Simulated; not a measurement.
# HfN: response properties, part 2 of 2

This session takes HfN and sets out to derive Grüneisen parameters, get the dielectric function and derive Seebeck coefficients and conductivity over τ.

DFT PBE, scalar-relativistic, plane waves, PAW. The steps go on from the part before.

## 11. Optical spectrum

File input.yaml:

```yaml
crystal:
  lattice:
    - [0.0, 2.2743602375, 2.2743602375]
    - [2.2743602375, 0.0, 2.2743602375]
    - [2.2743602375, 2.2743602375, 0.0]
  atoms:
    - { symbol: Hf, position: [0.0, 0.0, 0.0] }
    - { symbol: "N", position: [0.5, 0.5, 0.5] }
basis:
  ecutwfc: 420
kpoints:
  mp_grid: { grid: [16, 16, 16] }
hamiltonian:
  xc: pbe
scf:
  occupations: { method: fermi_dirac, width: 0.15 }
  n_extra_bands: 12
output:
  eigenvalues: true
  optics: { e_range: [0, 14], sigma: 0.1, nscf_kmesh: { grid: [26, 26, 26] } }
checkpoint:
  read: start.run
  write: ck
  compress: false
  write_wavefunctions: false
  write_every: 100000
```

Started as:

```sh
dft run input.yaml --threads 1 --pin off --max-ram 3072MiB --backend cpu --events-out ev --progress --plain --runs-dir out
```

Standard output:

```text
Warning: checkpoint.read: basis.xc_grid differs: saved 2, current 1 (points along each axis for each point of the dense box; where the key is left out runs that use forces, runs that use the stress, dielectric runs by a finite field, finite-displacement phonons, runs of phonons.displacement_patterns under a GGA or a meta-GGA, phonons by method: dfpt, dielectric runs by the response, runs on support functions, runs on PAW files under a meta-GGA or a hybrid on one, runs at kind: all_electron or under a hybrid on a GGA, runs under a text's formulas of a gradient, and runs on PAW files that evaluate rPW86 or Becke's exchange or LYP's correlation can take a finer level, which can go by the root key accuracy; a number is taken as typed: the saved number, typed, holds this deck to the state's level, where the deck is accepted there); the SCF iterates at this deck's level from the saved density; a trajectory continued from that state goes on on another energy surface; basis.xc_grid: 2, typed and accepted, keeps it on the saved one
Warning: RAYON_NUM_THREADS=1 ignored (pool sized by the plan → 1); use --threads N
scf.n_extra_bands = 12 over 16 filled bands (N_el = 31.0): the run solves 28 bands
Engine: dft, x86_64-unknown-linux-gnu
Pseudopotentials: kind: paw
Pseudopotential: Hf, paw, valence charge 26, recommended cutoff 420 eV (normal), Hf.paw
Pseudopotential: N, paw, valence charge 5, recommended cutoff 420 eV (normal), N.paw
Functional definition: PBE
  parameter kappa = 0.804
  parameter beta = 0.06672455060314922
  exchange = pbe_x(kappa = kappa, mu = beta*pi^2/3)
  correlation = pbe_c(beta = beta)
Crystal: 2 atoms, lattice volume = 23.529 Å³
Basis set: ecut = 420 eV, 459 PW (Γ)
Bands: 28, of which v1, the nominal top of the filled ones, is band 16 counted from 1 (15 counted from 0)
Symmetry: 48 space group operations
Space group: Fm-3m (ITA 225), of the structure as read, at distance tolerance 2.9e-5 Å
k-points: 145 of 4096
Non-local potential: Hf, projectors of the file, l = 0: 3, l = 1: 2, l = 2: 2, l = 3: 3
Non-local potential: N, projectors of the file, l = 0: 2, l = 1: 2, l = 2: 1
PAW form: soft (Blöchl's): semilocal exchange-correlation on the pseudo side does not see the compensation charge
PAW one-centre angular grid: Hf, 590 points (default); XC on 64 Gauss nodes
PAW one-centre angular grid: N, 110 points (default); XC on 64 Gauss nodes
Initial density: read from a saved state, or passed on in memory by an earlier SCF of this step, an earlier step, the calling program or the single point that the run made first
Initial wavefunctions: pseudopotential atomic-orbital guess
Functional: x = pbe(κ = 0.804, μ = 0.2195149727645171), c = pbe(β = 0.06672455060314922)
iter 1 solved again at ethr=1.49e-9 eV; its pass at ethr=3.10e-3 eV (dr2=4.60e-7 eV) is discarded
SCF iter   1: F=—  HF=-16108.711391 eV  |F-HF|=—  |Δ(HF+E_count)|=         —  Δρ=5.41e-7  dr2=4.09e-11  ethr=1.49e-9  ⟨swp⟩=4.2  Hψ=30136  notcnv=0
preconditioner: auto → Kerker (q_TF=auto, 2.857 Å⁻¹)  [metal: Δε(μ)=0.006 eV  Ē_g=27.632 eV  σ=0.150 eV  W_gap=0.01  n_scr=14 (ndim 8)  ℏωp=41.2 eV  f_vac=0.000  D(μ)=0.60/eV (n_scr^D=0)]
SCF iter   2: F=—  HF=-16108.711391 eV  |F-HF|=—  |Δ(HF+E_count)|=   3.19e-8  Δρ=3.87e-7  dr2=2.90e-11  ethr=1.00e-12  ⟨swp⟩=2.8  Hψ=6862  notcnv=0
SCF iter   3: F=—  HF=-16108.711391 eV  |F-HF|=—  |Δ(HF+E_count)|=  1.27e-11  Δρ=2.73e-7  dr2=1.43e-11  ethr=1.00e-12  ⟨swp⟩=1.0  Hψ=4060  notcnv=0
iter 4 did not close the SCF: its close was put off for the readings that it lacked (scf_convergence_deferred on its scf_iter line)
SCF iter   4: F=-16108.711391 eV  HF=-16108.711391 eV  |F-HF|=7.28e-12  |Δ(HF+E_count)|=  5.46e-12  Δρ=8.92e-8  dr2=9.15e-13  ethr=1.00e-12  ⟨swp⟩=1.0  Hψ=4060  notcnv=0
iter 5 did not close the SCF: its close was put off for the readings that it lacked (scf_convergence_deferred on its scf_iter line)
SCF iter   5: F=-16108.711391 eV  HF=-16108.711391 eV  |F-HF|=3.64e-12  |Δ(HF+E_count)|=    0.00e0  Δρ=2.10e-8  dr2=5.03e-14  ethr=1.00e-12  ⟨swp⟩=1.0  Hψ=4060  notcnv=0
iter 6 did not close the SCF: its close was put off for the readings that it lacked (scf_convergence_deferred on its scf_iter line)
SCF iter   6: F=-16108.711391 eV  HF=-16108.711391 eV  |F-HF|=0.00e0  |Δ(HF+E_count)|=    0.00e0  Δρ=5.30e-9  dr2=3.07e-15  ethr=1.00e-12  ⟨swp⟩=1.0  Hψ=4060  notcnv=0
iter 7 did not close the SCF: its close was put off for the readings that it lacked (scf_convergence_deferred on its scf_iter line)
SCF iter   7: F=-16108.711391 eV  HF=-16108.711391 eV  |F-HF|=3.64e-12  |Δ(HF+E_count)|=  1.82e-12  Δρ=1.18e-9  dr2=3.36e-16  ethr=1.00e-12  ⟨swp⟩=1.0  Hψ=4060  notcnv=0
SCF iter   8: F=-16108.711391 eV  HF=-16108.711391 eV  |F-HF|=1.82e-12  |Δ(HF+E_count)|=  7.28e-12  Δρ=3.36e-10  dr2=2.87e-17  ethr=1.00e-12  ⟨swp⟩=1.2  Hψ=8828  notcnv=0
SCF 1 converged in 8 iterations: F = -16108.711391 eV  dr2 = 2.87e-17
NSCF: frozen V_eff on 511 k-points
Optics k sum: 0 of 511 k-points
[...]
SCF converged after 8 iterations
Free energy (F): -16108.711391 eV
Harris-Foulkes:  -16108.711391 eV  (|F-HF|=1.82e-12)
Internal energy: -16108.666723 eV  (E = F + TS)
E sigma→0 (E₀):  -16108.689057 eV
Entropy (-TS):   -0.044668 eV (-22.334 meV/atom)
Fermi energy:    23.411425 eV
--- Per-component energies (eV) ---
  E_band       = 166.224744
  E_kinetic    = 555.746414
  E_local      = -4777.207375  (includes V_loc(G=0)·N_el)
  E_nonlocal   = -1198.630831
  E_hartree    = 2262.839631
  E_xc         = -361.347382
  E_vxc        = -344.455531  (∫ρ·V_xc dr)
  E_paw        = -7054.427965  (= ΣΔE_a)
  E_vpaw       = 1405.092708  (= ΣTr[D̂ρ^β])
  E_aug_tail   = 0.000097  (compensation charges beyond the density's cutoff)
  E_ewald      = -5535.639313
  E_smearing   = -0.044668  (= −TS)
  E_closure    = 0.000000  (closes the sum)
  Σ components = -16108.711391   (vs F -16108.711391, Δ=0.00e0)
--- Band table (eV; the first three rows and the last of 145) ---
  k-point 0: bands = ["-39.3993", "-7.8125", "-7.8125", "-7.8125", "5.9941", "10.6584", "10.6584", "10.6584", "10.6875", "10.7808", "10.7808", "10.7808", "20.4740", "20.4740", "20.4740", "23.0490", "23.0490", "23.0490", "24.9710", "25.3103", "25.3103", "32.8880", "47.4687", "47.4687", "47.4687", "48.7687", "48.7687", "48.7687"]
  k-point 1: bands = ["-39.3972", "-7.8497", "-7.8157", "-7.8157", "6.0786", "10.6593", "10.6614", "10.6614", "10.6894", "10.7782", "10.7782", "10.7809", "20.0648", "20.2386", "20.2386", "23.1637", "23.1826", "23.1826", "25.2672", "25.6079", "25.6079", "33.1803", "45.8777", "46.6863", "46.6863", "49.1722", "49.1722", "49.8974"]
  k-point 2: bands = ["-39.3912", "-7.9538", "-7.8245", "-7.8245", "6.3209", "10.6633", "10.6703", "10.6703", "10.6949", "10.7708", "10.7708", "10.7812", "19.1577", "19.6931", "19.6931", "23.3571", "23.5325", "23.5325", "26.0143", "26.3808", "26.3808", "33.9972", "43.7025", "45.1018", "45.1018", "49.6926", "49.6926", "50.5546"]
  k-point 144: bands = ["-39.3255", "-8.3295", "-8.3295", "-8.1338", "7.6027", "10.7059", "10.7159", "10.7159", "10.7373", "10.7373", "10.7600", "10.8007", "17.3408", "17.9400", "17.9400", "24.5044", "24.5044", "28.7237", "28.7737", "29.3778", "33.5520", "35.6160", "35.6160", "38.5326", "43.0694", "43.0694", "46.0149", "49.9943"]
```

Run time: 63 s. Hardware: 1 thread of Intel Xeon Platinum 8488C (Sapphire Rapids), shared host; peak memory 1.7 GiB.

The spectrum is a sum over interband transitions of independent particles, without local fields or excitons. The Drude term is undamped. The solved bands cover transitions up to 12.0 eV in what follows. From optics.tsv, light polarised along x (all directions alike):

| E (eV) | n | κ | reflectivity | α (10⁵ cm⁻¹) |
| --- | --- | --- | --- | --- |
| 0.6 | 0.19 | 15.03 | 1.00 | 9.14 |
| 1.2 | 0.08 | 7.20 | 0.99 | 8.75 |
| 1.8 | 0.09 | 4.36 | 0.98 | 7.95 |
| 2.4 | 0.16 | 2.74 | 0.93 | 6.67 |
| 3.0 | 0.38 | 1.42 | 0.61 | 4.33 |
| 3.6 | 1.30 | 0.57 | 0.07 | 2.10 |
| 4.2 | 1.97 | 0.48 | 0.13 | 2.05 |
| 4.8 | 2.56 | 0.64 | 0.22 | 3.10 |
| 5.4 | 2.73 | 1.15 | 0.28 | 6.30 |
| 6.0 | 2.57 | 1.43 | 0.31 | 8.71 |
| 6.6 | 2.42 | 1.55 | 0.31 | 10.40 |
| 7.2 | 2.25 | 1.65 | 0.32 | 12.02 |
| 7.8 | 2.18 | 1.67 | 0.32 | 13.21 |
| 8.4 | 2.14 | 1.78 | 0.34 | 15.14 |
| 9.0 | 1.88 | 1.74 | 0.34 | 15.89 |
| 9.6 | 1.80 | 1.87 | 0.36 | 18.17 |
| 10.2 | 1.65 | 1.92 | 0.38 | 19.83 |
| 10.8 | 1.67 | 2.03 | 0.41 | 22.24 |
| 11.4 | 1.19 | 2.08 | 0.48 | 23.98 |
| 12.0 | 0.66 | 2.11 | 0.63 | 25.63 |

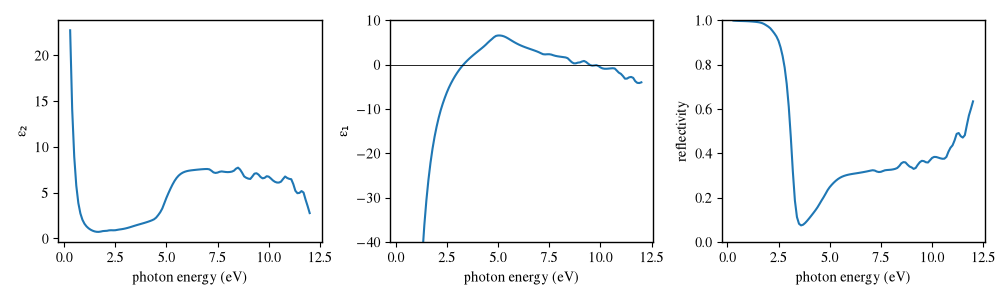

Imaginary and real parts of the dielectric function and the reflectivity at normal incidence; ε₁ is cut off at −40.

## 12. States by energy, for transport

Edit input.yaml of step 11 so:

```diff
@@ -16,6 +16,5 @@
   occupations: { method: fermi_dirac, width: 0.15 }
-  n_extra_bands: 12
 output:
   eigenvalues: true
-  optics: { e_range: [0, 14], sigma: 0.1, nscf_kmesh: { grid: [26, 26, 26] } }
+  states_by_energy: {}
 checkpoint:
```

Started as:

```sh
dft run input.yaml --threads 1 --pin off --max-ram 3072MiB --backend cpu --events-out ev --progress --plain --runs-dir out
```

Standard output (excerpt; [...] marks lines left out):

```text
Warning: checkpoint.read: basis.xc_grid differs: saved 2, current 1 (points along each axis for each point of the dense box; where the key is left out runs that use forces, runs that use the stress, dielectric runs by a finite field, finite-displacement phonons, runs of [...]
Warning: RAYON_NUM_THREADS=1 ignored (pool sized by the plan → 1); use --threads N
[...]
[... 4 set-up lines as earlier in the session ...]
[...]
Crystal: 2 atoms, lattice volume = 23.529 Å³
Basis set: ecut = 420 eV, 459 PW (Γ)
Bands: 20, of which v1, the nominal top of the filled ones, is band 16 counted from 1 (15 counted from 0)
[... 2 set-up lines as earlier in the session ...]
k-points: 145 of 4096
[...]
SCF iter   1: F=—  HF=-16108.711391 eV  |F-HF|=—  |Δ(HF+E_count)|=         —  Δρ=5.55e-7  dr2=3.57e-11  ethr=8.69e-9  ⟨swp⟩=4.0  Hψ=21891  notcnv=0
[...]
SCF iter   2: F=-16108.711391 eV  HF=-16108.711391 eV  |F-HF|=6.18e-11  |Δ(HF+E_count)|=   3.94e-8  Δρ=3.84e-7  dr2=2.58e-11  ethr=1.00e-12  ⟨swp⟩=6.0  Hψ=12069  notcnv=0
[...]
NSCF: frozen V_eff on 8 k-points
SCF converged after 2 iterations
Free energy (F): -16108.711391 eV
[...]
E sigma→0 (E₀):  -16108.689057 eV
Entropy (-TS):   -0.044668 eV (-22.334 meV/atom)
Fermi energy:    23.411426 eV
[...]
--- Band table (eV; the first three rows and the last of 145) ---
  k-point 0: bands = ["-39.3993", "-7.8125", "-7.8125", "-7.8125", "5.9941", "10.6584", "10.6584", "10.6584", "10.6876", "10.7808", "10.7808", "10.7808", "20.4740", "20.4740", "20.4740", "23.0490", "23.0490", "23.0490", "24.9710", "25.3103"]
[...]
```

It took 4.3 min on 1 thread of Intel Xeon Platinum 8488C (Sapphire Rapids), shared host; peak memory 1.2 GiB.

The run writes states_by_energy.tsv. A short post-processing fills those states by a Fermi function and sums the velocity products: constant relaxation time τ, rigid bands.

| T (K) | S xx, yy, zz (μV/K) | σ/τ xx, yy, zz (10²⁰/(Ω·m·s)) | plasma energy (eV) |
| --- | --- | --- | --- |
| 300 | -2.2, -2.2, -2.2 | 16.8, 16.8, 16.8 | 9.07, 9.07, 9.07 |
| 600 | -4.5, -4.5, -4.5 | 16.8, 16.8, 16.8 | 9.06, 9.06, 9.06 |
| 900 | -6.9, -6.9, -6.9 | 16.8, 16.8, 16.8 | 9.06, 9.06, 9.06 |

## 13. Outcome

What follows sums up all 2 parts.

```
                                                                                          quantity                                        value
                                                                                optical modes at Γ                                     477 cm⁻¹
                                                                      optical modes at Γ at 0.98 V                                     497 cm⁻¹
                                                                      optical modes at Γ at 1.02 V                                     458 cm⁻¹
                                                               bulk modulus from the two pressures                                      263 GPa
                                                                         mode Grüneisen parameters                      2.01 to 2.01, mean 2.01
                                                               highest peak of ε₂ (x) above 0.3 eV                                7.7 at 8.5 eV
                                                                        reflectivity at 2.2 eV (x)                                         0.95
                                                     plasma energy from the transport run at 300 K                                      9.07 eV
                                                                  states at the chemical potential                         0.63 per eV per cell
                step 4, run with hubbard.sites [{species: Hf, l: d, u_eff: -5.0}] (against step 3)  converged, 9 SCF cycles; not a sound result
step 8, run with occupations.method cold, occupations.width 0.05, n_extra_bands 4 (against step 7)                                +0.1 meV/atom
```

What this shows: All optical modes at Γ are real, so no distortion that keeps the cell lowers the energy to second order; that says nothing of other wave vectors. Every real mode has a positive γ; these are zone-centre modes alone. ε₁ along x is negative up to 3.4 eV, where the metal reflects strongly; free carriers and interband transitions both shape it. The conductivity over τ is alike along the three axes. κe/(σT) is 2.44×10⁻⁸ W·Ω/K², against 2.44 for the Wiedemann–Franz law. Seebeck coefficients of a few μV/K are small differences, uncertain even in sign. The runs treat Hf without spin-orbit coupling. Spin polarisation is off in the runs that give these values; a magnetic solution could lie lower. For a metal these values are sensitive to the k mesh.
